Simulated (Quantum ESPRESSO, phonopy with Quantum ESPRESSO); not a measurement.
# KF (Carobbiite): linear response and finite displacements

Aim: phonons of KF (Carobbiite) by perturbation theory and by displaced supercells.

Main program and level: Quantum ESPRESSO 7.5; DFT PBE, scalar-relativistic, plane waves, GBRV ultrasoft pseudopotentials.

**1. The structure**

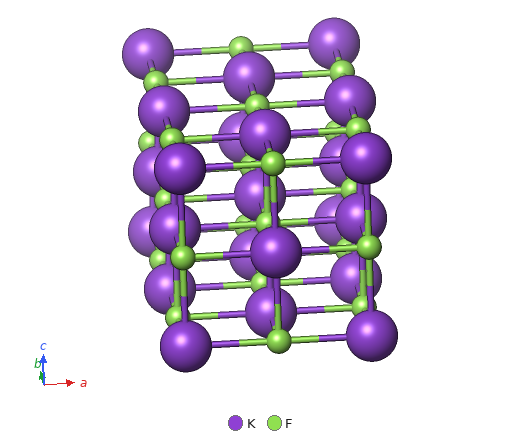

Start, viewed slightly off an axis; potassium purple, fluorine green. 1×2×1 cells are drawn. This picture shows the conventional cell, with its axes. Some periodic images of atoms are drawn too.

**2. A probe with smearing**

A cheap run with smearing and empty bands tells whether the crystal has a gap, which decides between fixed occupations and smearing later on.

File probe.in:

```
 &control
    calculation='scf',
    prefix='x',
    outdir='./tmp',
    pseudo_dir='./pseudo',
    tprnfor=.true.,
    tstress=.true.,
    verbosity='high',
 /
 &system
    ibrav=2,
    celldm(1)=10.09812949,
    nat=2,
    ntyp=2,
    ecutwfc=45.0,
    ecutrho=270.0,
    occupations='smearing',
    smearing='gaussian',
    degauss=0.01,
 /
 &electrons
    conv_thr=1.0d-07,
    mixing_beta=0.7,
    electron_maxstep=100,
 /
ATOMIC_SPECIES
 K      39.0983  K.upf
 F      18.9984  F.upf
ATOMIC_POSITIONS crystal
 K      0.000000000   0.000000000   0.000000000
 F      0.500000000   0.500000000   0.500000000
K_POINTS automatic
 6 6 6 0 0 0
```

Launch:

```bash
OMP_NUM_THREADS=1 mpirun -n 2 pw.x -nk 2 -in probe.in > probe.out
```

The log of the run:

```text
[banners, grids, parts of the stress and lines that vanish by symmetry left out]
Program PWSCF v.7.5
     bravais-lattice index     =            2
     lattice parameter (alat)  =      10.0981  a.u.
[...]
kinetic-energy cutoff     =      45.0000  Ry
     charge density cutoff     =     270.0000  Ry
     scf convergence threshold =      1.0E-07
[...]
Exchange-correlation=  SLA  PW   PBX  PBC
                           (   1   4   3   4   0   0   0)
[...]
48 Sym. Ops., with inversion, found
[...]
(     0          1          0      )
                  (     0          0          1      )
[...]
(  0.0000000  1.0000000  0.0000000 )
                  (  0.0000000  0.0000000  1.0000000 )
[...]
(     1          0         -1      )
                  (     0          0         -1      )
[...]
(  0.0000000 -1.0000000  0.0000000 )
[...]
(     0          1         -1      )
                  (     0          1          0      )
[...]
( -1.0000000  0.0000000  0.0000000 )
                  (  0.0000000  1.0000000  0.0000000 )
[...]
number of k points=    16  Gaussian smearing, width (Ry)=  0.0100
[...]
End of self-consistent calculation
[...]
the Fermi energy is     5.8048 ev
!    total energy              =    -105.84825108 Ry
[...]
convergence has been achieved in   7 iterations
[...]
atom    1 type  1   force =    -0.00000000   -0.00000000   -0.00000000
     atom    2 type  2   force =     0.00000000    0.00000000   -0.00000000
[...]
Total force =     0.000000     Total SCF correction =     0.000000
[...]
total   stress  (Ry/bohr**3)                   (kbar)     P=       11.07
[...]
XML data file, charge density, pseudopotentials, collected wavefunctions

   JOB DONE.
```

The job ended after 2.8 s (2 MPI ranks of Arm Neoverse V2, shared host; 5.5 s of CPU time).

This step gave:

- volume per atom: 19.07 Å³
- pressure: 1.107 GPa
- gap on the k-mesh: 6.175 eV

A gap of 6.2 eV opens on this mesh, so the crystal is taken as an insulator; the start stands at 1.1 GPa.

**3. Relaxation**

The harmonic expansion starts where the forces on the atoms vanish, and stress shifts the frequencies, so cell and atoms are relaxed with tight thresholds.

File relax.in:

```
 &control
    calculation='vc-relax',
    prefix='x',
    outdir='./tmp',
    pseudo_dir='./pseudo',
    tprnfor=.true.,
    tstress=.true.,
    forc_conv_thr=2.0d-05,
    etot_conv_thr=1.0d-07,
    nstep=40,
 /
 &system
    ibrav=2,
    celldm(1)=10.09812949,
    nat=2,
    ntyp=2,
    ecutwfc=45.0,
    ecutrho=270.0,
    occupations='fixed',
    nbnd=10,
 /
 &electrons
    conv_thr=1.0d-11,
    mixing_beta=0.7,
    electron_maxstep=100,
 /
 &ions
 /
 &cell
    press_conv_thr=0.1,
 /
ATOMIC_SPECIES
 K      39.0983  K.upf
 F      18.9984  F.upf
ATOMIC_POSITIONS crystal
 K      0.000000000   0.000000000   0.000000000
 F      0.500000000   0.500000000   0.500000000
K_POINTS automatic
 6 6 6 0 0 0
```

Launch:

```bash
OMP_NUM_THREADS=1 mpirun -n 2 pw.x -nk 2 -in relax.in > relax.out
```

The log of the run:

```text
[banners, grids, parts of the stress and lines that vanish by symmetry left out]
[banner, memory and clock lines left out]
Program PWSCF v.7.5

[...]
kinetic-energy cutoff     =      45.0000  Ry
     charge density cutoff     =     270.0000  Ry
     scf convergence threshold =      1.0E-11
[...]
energy convergence thresh.=      1.0E-07
     force convergence thresh. =      2.0E-05
     press convergence thresh. =      1.0E-01
     Exchange-correlation=  SLA  PW   PBX  PBC
                           (   1   4   3   4   0   0   0)
[...]
48 Sym. Ops., with inversion, found
[...]
number of k points=    16
[...]
c_bands:  1 eigenvalues not converged
[...]
End of self-consistent calculation
[...]
highest occupied, lowest unoccupied level (ev):     1.5103    7.6860
!    total energy              =    -105.84825121 Ry
[...]
convergence has been achieved in  13 iterations
[...]
atom    1 type  1   force =    -0.00000000    0.00000000   -0.00000000
     atom    2 type  2   force =     0.00000000    0.00000000    0.00000000
     Total force =     0.000000     Total SCF correction =     0.000000
[...]
total   stress  (Ry/bohr**3)                   (kbar)     P=       11.00
[...]
number of bfgs steps    =   0
[...]
CELL_PARAMETERS (alat= 10.09812949)
[...]
ATOMIC_POSITIONS (crystal)
K               -0.0000000000       -0.0000000000        0.0000000000
F                0.5000000000        0.5000000000        0.5000000000
[...]
New effective cutoffs (rho, wfc):  268.45   44.83
[...]
End of self-consistent calculation
[...]
highest occupied, lowest unoccupied level (ev):     1.4713    7.6177
!    total energy              =    -105.84834884 Ry
[...]
convergence has been achieved in   7 iterations
[...]
atom    1 type  1   force =    -0.00000000    0.00000000   -0.00000000
     atom    2 type  2   force =     0.00000000   -0.00000000   -0.00000000
     Total force =     0.000000     Total SCF correction =     0.000000
[...]
total   stress  (Ry/bohr**3)                   (kbar)     P=        8.87
[...]
number of bfgs steps    =   1
[...]
WARNING: bfgs curvature condition failed, Theta= 0.988
[...]
CELL_PARAMETERS (alat= 10.09812949)
[...]
ATOMIC_POSITIONS (crystal)
K               -0.0000000000       -0.0000000000        0.0000000000
F                0.5000000000        0.5000000000        0.5000000000
[...]
New effective cutoffs (rho, wfc):  267.35   44.64
[...]
End of self-consistent calculation
[...]
highest occupied, lowest unoccupied level (ev):     1.4289    7.5432
!    total energy              =    -105.84843277 Ry
[...]
convergence has been achieved in   8 iterations
[...]
atom    1 type  1   force =     0.00000000    0.00000000    0.00000000
     atom    2 type  2   force =    -0.00000000   -0.00000000   -0.00000000
     Total force =     0.000000     Total SCF correction =     0.000000
[...]
total   stress  (Ry/bohr**3)                   (kbar)     P=        6.60
[...]
number of bfgs steps    =   2
[...]
CELL_PARAMETERS (alat= 10.09812949)
[...]
ATOMIC_POSITIONS (crystal)
[...]
New effective cutoffs (rho, wfc):  265.72   44.37
[...]
End of self-consistent calculation
[...]
highest occupied, lowest unoccupied level (ev):     1.3660    7.4329
!    total energy              =    -105.84851351 Ry
[...]
convergence has been achieved in  10 iterations
[...]
atom    1 type  1   force =     0.00000000    0.00000000    0.00000000
     atom    2 type  2   force =     0.00000000    0.00000000    0.00000000
     Total force =     0.000000     Total SCF correction =     0.000000
[...]
total   stress  (Ry/bohr**3)                   (kbar)     P=        3.29
[...]
number of bfgs steps    =   3
[...]
CELL_PARAMETERS (alat= 10.09812949)
[...]
ATOMIC_POSITIONS (crystal)
[...]
New effective cutoffs (rho, wfc):  264.09   44.10
[...]
End of self-consistent calculation
[...]
highest occupied, lowest unoccupied level (ev):     1.3036    7.3234
!    total energy              =    -105.84854129 Ry
[...]
convergence has been achieved in  10 iterations
[...]
atom    1 type  1   force =     0.00000000   -0.00000000    0.00000000
     atom    2 type  2   force =    -0.00000000    0.00000000   -0.00000000
     Total force =     0.000000     Total SCF correction =     0.000000
[...]
total   stress  (Ry/bohr**3)                   (kbar)     P=        0.08
[...]
number of bfgs steps    =   4
[...]
CELL_PARAMETERS (alat= 10.09812949)
[...]
ATOMIC_POSITIONS (crystal)
[...]
New effective cutoffs (rho, wfc):  264.04   44.09
[...]
End of self-consistent calculation
[...]
highest occupied, lowest unoccupied level (ev):     1.3021    7.3206
!    total energy              =    -105.84854131 Ry
[...]
convergence has been achieved in   6 iterations
[...]
atom    1 type  1   force =     0.00000000    0.00000000    0.00000000
     atom    2 type  2   force =    -0.00000000   -0.00000000   -0.00000000
     Total force =     0.000000     Total SCF correction =     0.000000
[...]
total   stress  (Ry/bohr**3)                   (kbar)     P=        0.00
[...]
bfgs converged in   6 scf cycles and   5 bfgs steps
[...]
End of BFGS Geometry Optimization
     Final enthalpy           =    -105.8485413092 Ry
     File ./tmp/x.bfgs deleted, as requested
[...]
CELL_PARAMETERS (alat= 10.09812949)
[...]
ATOMIC_POSITIONS (crystal)
K                0.0000000000       -0.0000000000        0.0000000000
F                0.5000000000        0.5000000000        0.5000000000
[...]
Final scf calculation at the relaxed structure.
[...]
kinetic-energy cutoff     =      45.0000  Ry
     charge density cutoff     =     270.0000  Ry
     scf convergence threshold =      1.0E-13
[...]
press convergence thresh. =      1.0E-01
     Exchange-correlation=  SLA  PW   PBX  PBC
                           (   1   4   3   4   0   0   0)
[...]
48 Sym. Ops., with inversion, found
[...]
number of k points=    16
[...]
c_bands:  1 eigenvalues not converged
     c_bands:  1 eigenvalues not converged
     c_bands:  1 eigenvalues not converged
     c_bands:  1 eigenvalues not converged
     c_bands:  1 eigenvalues not converged
[...]
End of self-consistent calculation
[...]
highest occupied, lowest unoccupied level (ev):     1.3020    7.3207
!    total energy              =    -105.84870988 Ry
[...]
convergence has been achieved in  25 iterations
[...]
atom    1 type  1   force =     0.00000000    0.00000000   -0.00000000
     atom    2 type  2   force =    -0.00000000   -0.00000000    0.00000000
     Total force =     0.000000     Total SCF correction =     0.000000
[...]
total   stress  (Ry/bohr**3)                   (kbar)     P=        0.98
[...]
XML data file, charge density, pseudopotentials, collected wavefunctions
```

Wall time 18 s (2 MPI ranks).

Step by step:

```tsv
step	energy less that of the first step (eV)	largest force (eV/Å)	pressure (GPa)	volume (Å³)
1	0.0000	0.0000	1.10	38.15
2	-0.0013	0.0000	0.89	38.36
3	-0.0025	0.0000	0.66	38.60
4	-0.0036	0.0000	0.33	38.96
5	-0.0039	0.0000	0.01	39.32
6	-0.0039	0.0000	0.00	39.33
7	-0.0062	0.0000	0.10	39.33
```

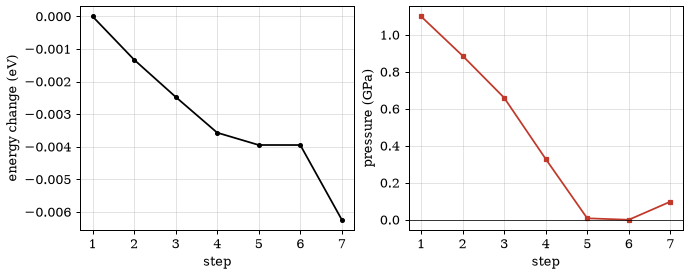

Energy and pressure along the relaxation.

```tsv
conventional cell, symmetrised	before	after	change
a (Å)	5.344	5.398	+1.0 %
b (Å)	5.344	5.398	+1.0 %
c (Å)	5.344	5.398	+1.0 %
volume (Å³/atom)	19.07	19.66	+3.1 %
```

Final coordinates:

```cif
data_structure
_symmetry_space_group_name_H-M 'P 1'
_symmetry_Int_Tables_number 1
_cell_length_a 3.8171
_cell_length_b 3.8171
_cell_length_c 3.8171
_cell_angle_alpha 60.000
_cell_angle_beta 60.000
_cell_angle_gamma 60.000
_cell_volume 39.33
loop_
_atom_site_label
_atom_site_type_symbol
_atom_site_fract_x
_atom_site_fract_y
_atom_site_fract_z
_atom_site_occupancy
K1 K 0.00000 0.00000 0.00000 1
F2 F 0.50000 0.50000 0.50000 1
```

The last row of the table of steps is pw.x's closing run on a basis chosen anew for the final cell, so its energy can jump.

Read from the output:

```yaml
volume_per_atom: 19.66 Å³
pressure: 0.09800 GPa
gap_on_the_k_mesh: 6.019 eV
```

The volume changes by +3.1 % from the cell with which this run began.

**4. Self-consistent run for the response**

The response is built on this ground state, so it is converged far tighter than an energy would need. With a gap, occupations are fixed, which also allows the response to an electric field.

File scf.in:

```
 &control
    calculation='scf',
    prefix='x',
    outdir='./tmp',
    pseudo_dir='./pseudo',
    tprnfor=.true.,
    tstress=.true.,
 /
 &system
    ibrav=2,
    celldm(1)=10.20106928,
    nat=2,
    ntyp=2,
    ecutwfc=45.0,
    ecutrho=270.0,
    occupations='fixed',
    nbnd=10,
 /
 &electrons
    conv_thr=1.0d-12,
    mixing_beta=0.7,
    electron_maxstep=100,
 /
ATOMIC_SPECIES
 K      39.0983  K.upf
 F      18.9984  F.upf
ATOMIC_POSITIONS crystal
 K      0.000000000   0.000000000   0.000000000
 F      0.500000000   0.500000000   0.500000000
K_POINTS automatic
 6 6 6 0 0 0
```

Launch:

```bash
OMP_NUM_THREADS=1 mpirun -n 2 pw.x -nk 2 -in scf.in > scf.out
```

The log of the run:

```text
[banners, grids, parts of the stress and lines that vanish by symmetry left out]
[banner, memory and clock lines left out]
Program PWSCF v.7.5

[...]
kinetic-energy cutoff     =      45.0000  Ry
     charge density cutoff     =     270.0000  Ry
     scf convergence threshold =      1.0E-12
[...]
Exchange-correlation=  SLA  PW   PBX  PBC
                           (   1   4   3   4   0   0   0)
[...]
48 Sym. Ops., with inversion, found
[...]
number of k points=    16
[...]
End of self-consistent calculation
[...]
highest occupied, lowest unoccupied level (ev):     1.3020    7.3207
!    total energy              =    -105.84870988 Ry
[...]
convergence has been achieved in  13 iterations
[...]
atom    1 type  1   force =     0.00000000    0.00000000    0.00000000
     atom    2 type  2   force =     0.00000000    0.00000000    0.00000000
     Total force =     0.000000     Total SCF correction =     0.000000
[...]
total   stress  (Ry/bohr**3)                   (kbar)     P=        0.98
[...]
XML data file, charge density, pseudopotentials, collected wavefunctions
```

Wall time 3.5 s (2 MPI ranks).

The cell stands at 0.098 GPa, close enough for phonons.

(Part 1 of 4 ends here.)

[Host names and launcher messages were left out of these logs when they were recorded.]

[Logs are printed without paths, hosts, clocks, repeated set-up lines and the standing remarks that a program may print on its own settings, such as how far it seeks lower states.]

[Hosts, paths, dates, database ids (printed as entryN), source tags and the programs' standing remarks are cut or masked in the printed files.]
